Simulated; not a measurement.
Consider TlCl, space group Pm-3m.

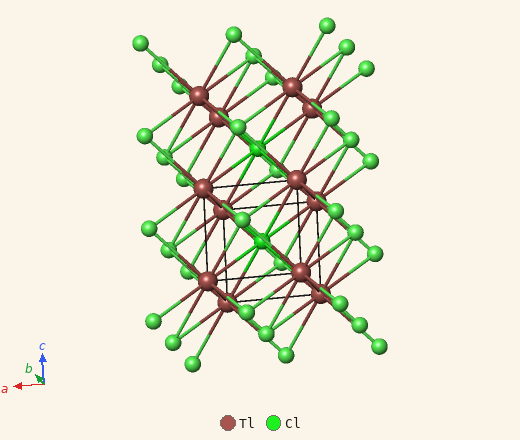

The structure (thallium brown, chlorine green). 1×1×2 cells are drawn. Some periodic images of atoms are drawn too.

```
Tl Cl
1.0
     3.73056    0.00000    0.00000
     0.00000    3.73056    0.00000
     0.00000    0.00000    3.73056
Tl Cl
1 1
Cartesian
  0.0000 0.0000 0.0000
  1.8653 1.8653 1.8653
```

Method: DFT LDA, scalar-relativistic, plane waves, PAW. Run with cutoff 420 eV, 8×8×8 k-mesh, Gaussian occupations, smearing width 0.01 eV, band mesh 14×14×14, V/V0 1.03. Semilocal functionals usually give gaps that are too small, and light masses that are too light along with them. Spin–orbit coupling is left out, which can shift and split bands of the heavier elements.

The database entry behind the starting cell differs from later determinations by our own check (0.1 to 0.3 % short, probably kX units), so it need not match the best structure at ambient conditions.

**Question.** Give the electronic bands at this level of theory.

The 20 valence electrons fill 10 bands exactly, which allows a gap. The path shows a direct gap of 1.65 eV (valence top at X, conduction bottom at X).

The electronic bands at the labelled points (eV, zero at the Fermi level of the run; v1 is the highest filled band, c1 the lowest empty one):

```
    point     v4     v3     v2     v1    c1    c2    c3
        Γ  -5.74  -2.75  -2.75  -2.75  6.54  6.54  7.13
        X  -6.93  -2.20  -2.20  -0.83  0.83  5.53  5.53
        M  -4.50  -4.47  -4.47  -2.17  3.98  3.98  7.31
        Γ  -5.74  -2.75  -2.75  -2.75  6.54  6.54  7.13
        R  -3.26  -3.26  -3.26  -3.04  1.16  1.16  1.16
        X  -6.93  -2.20  -2.20  -0.83  0.83  5.53  5.53
jump to R  -3.26  -3.26  -3.26  -3.04  1.16  1.16  1.16
        M  -4.50  -4.47  -4.47  -2.17  3.98  3.98  7.31
```

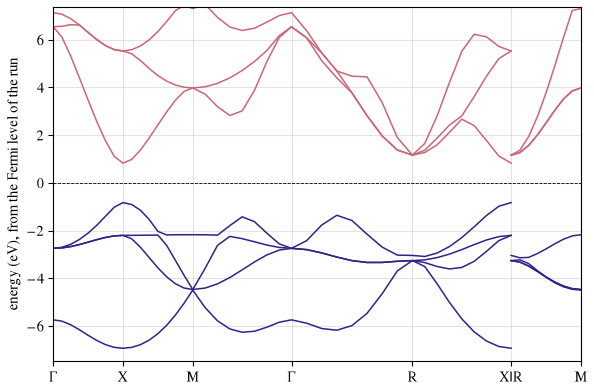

Electronic bands along the path; lines of filled and empty bands in two colours.

Wall times in the study that this comes from, which may hold more runs than are used here (LDA, TlCl, 2 atoms, cutoff 420 eV), all on 4 threads of Arm Neoverse V2, shared host:

| run | k-mesh | dense mesh | runs | wall time |
| --- | --- | --- | --- | --- |
| SCF | 6×6×6 | – | 1 | 0.4 s |
| cell relaxation | 8×8×8 | – | 3 | 0.94 to 2.1 s each |
| SCF | 8×8×8 | – | 6 | 0.41 to 0.49 s each |
| SCF, dense-mesh levels and bands, from a saved state | 8×8×8 | 12×12×12 | 1 | 1.2 s |
| SCF and states at listed k-points, from a saved state | 8×8×8 | – | 8 | 0.66 to 1.8 s each |
| SCF, dense-mesh levels and bands, from a saved state | 8×8×8 | 14×14×14 | 5 | 1.1 to 1.4 s each |

[Launcher and loader lines and one remark on files are left out of these logs.]

[Logs are printed without paths, hosts, clocks, repeated set-up lines and the standing remarks that a program may print on its own settings, such as how far it seeks lower states.]

[Hosts, paths, dates, database ids (printed as entryN), source tags and the programs' standing remarks are cut or masked in the printed files.]
